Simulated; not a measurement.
System: NiPt, space group P4/mmm (No. 123), 2 atoms in the cell.

Space group P4/mmm (No. 123). a = 2.719 Å, b = 2.719 Å, c = 3.630 Å, α = 90.00°, β = 90.00°, γ = 90.00°
| atom | site | symmetry | x | y | z |
| --- | --- | --- | --- | --- | --- |
| Ni | 1d | 4/mmm | 0.5000 | 0.5000 | 0.5000 |
| Pt | 1a | 4/mmm | 0.0000 | 0.0000 | 0.0000 |

Method: DFT HSE06, scalar-relativistic, plane waves, PAW, spin-polarised, 10×10×8 k mesh, 420 eV cutoff, Gaussian smearing of 0.1 eV.

What will the density of states look like?

It is a metal. The density of states at the Fermi level is about 0.77 per eV and cell (mean within 0.25 eV), or 0.39 per atom. By projected weight, the states within 0.3 eV of the Fermi level are Ni 3d (45 %), Pt 5d (30 %) and Ni 4s (15 %). At the Fermi level spin up gives about 0.24 and spin down about 0.54 states per eV, a polarisation (up − down)/(up + down) of about −0.4. The two spin channels differ: the cell has a net moment of 1.5 μB, with spin up in the majority.

The run may have settled in a state above the lowest, so this need not be the ground state. Spin-orbit coupling is left out, which matters for Pt.

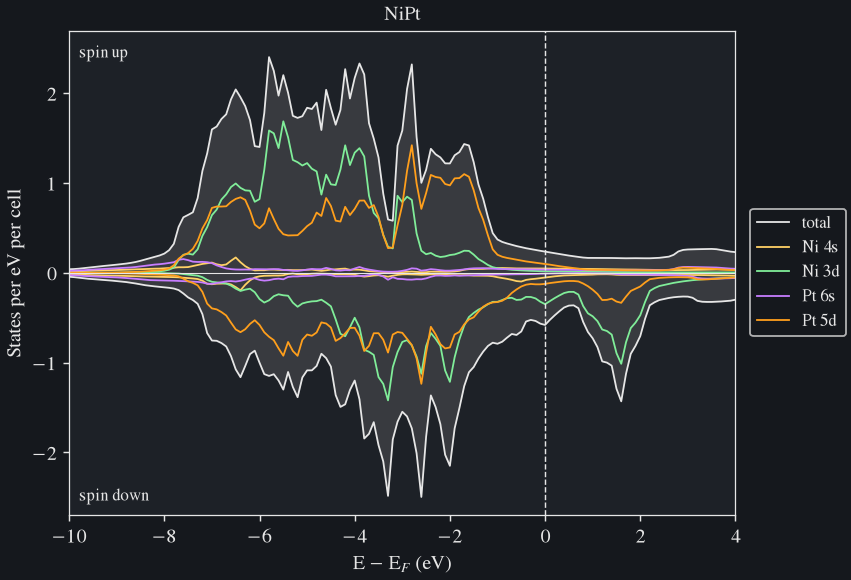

Density of states. Energies are counted from the Fermi level. The partial curves are projected on Löwdin-orthogonalised atomic shells. Spin-down states are drawn negative.

The HSE06 single point behind this (2 atoms in its input) needed 21 min of wall time on 2 threads of Arm Neoverse V1. Command: `dft run input.yaml --threads 2 --pin off --max-ram 5120MiB --backend cpu --events-out ev --progress --plain --runs-dir out`. The host was shared, so the time is rough. The program was a development build.
